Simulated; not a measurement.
A periodic structure is given below.

```cif
data_structure
_symmetry_space_group_name_H-M 'C 2/c'
_symmetry_Int_Tables_number 15
_cell_length_a 10.0999
_cell_length_b 3.5039
_cell_length_c 6.6392
_cell_angle_alpha 90.000
_cell_angle_beta 111.134
_cell_angle_gamma 90.000
_cell_volume 219.15
loop_
_atom_site_label
_atom_site_type_symbol
_atom_site_symmetry_multiplicity
_atom_site_Wyckoff_symbol
_atom_site_fract_x
_atom_site_fract_y
_atom_site_fract_z
_atom_site_occupancy
Be1 Be 4 e 0.00000 0.18896 0.25000 1
Se1 Se 8 f 0.12713 0.27438 0.99283 1
```

> Describe what this structure looks like.

It has the composition BeSe2. The atoms follow space group C2/c (No. 15); the Bravais lattice is base-centred monoclinic. Atoms per cell: 12 (4 Be, 8 Se). The polyhedra are BeSe6 octahedra; they share edges. Each Be atom has six Se in a distorted octahedral arrangement at 2.32 to 2.51 Å around it. Se is linked to three Be and one Se (2.32 to 2.51 Å to Be, 2.46 Å to Se). The bonds build a three-dimensional framework.

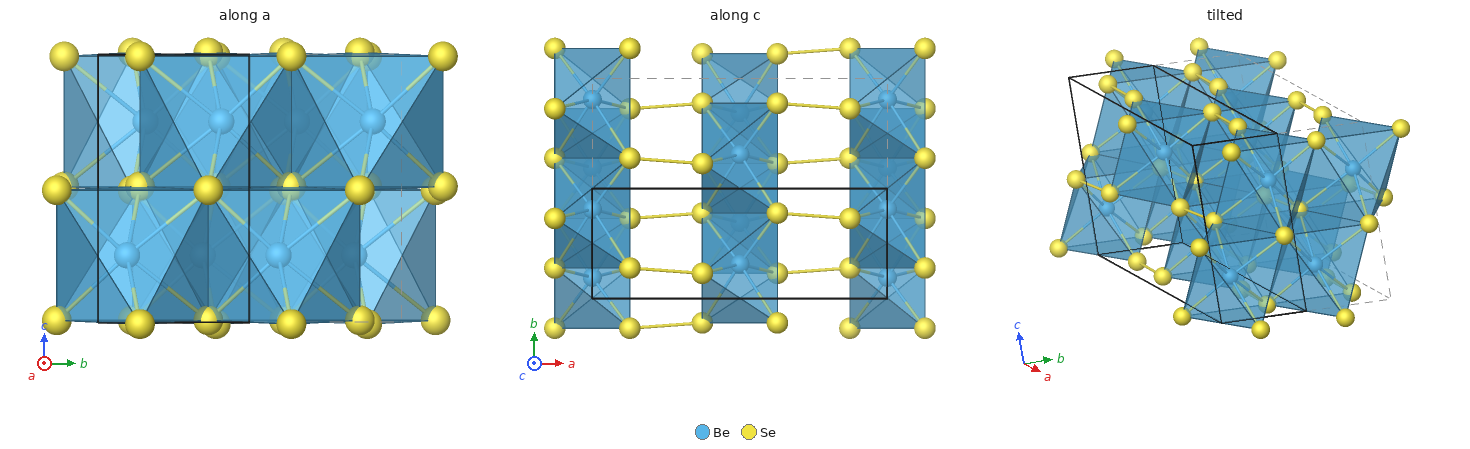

Drawn in the polyhedral manner and seen along the a axis, along the c axis and slightly off an axis. A block of 1×2×1 cells is shown, with one conventional unit cell in solid outline. A few atoms beyond the faces are included.

Provenance: a structure as deposited in the Crystallography Open Database, with elements exchanged, so it need not be a known form of the compound. Earlier steps of the study, as a rule a relaxation of our own, may have changed the cell and positions, so they can lie some per cent off the listed ones. It was set up as input for a calculation with the program.

The r2SCAN cell relaxation behind this (6 atoms in its input) was stopped at its time limit after 8.4 min of wall time on one thread of Intel Xeon Platinum 8488C (Sapphire Rapids), with a peak memory of 1.4 GiB. The command was `dft run input.yaml --threads 1 --pin off --max-ram 2560MiB --backend cpu --events-out ev --progress --plain --runs-dir out`. The host was shared with other jobs. The program was a development build.
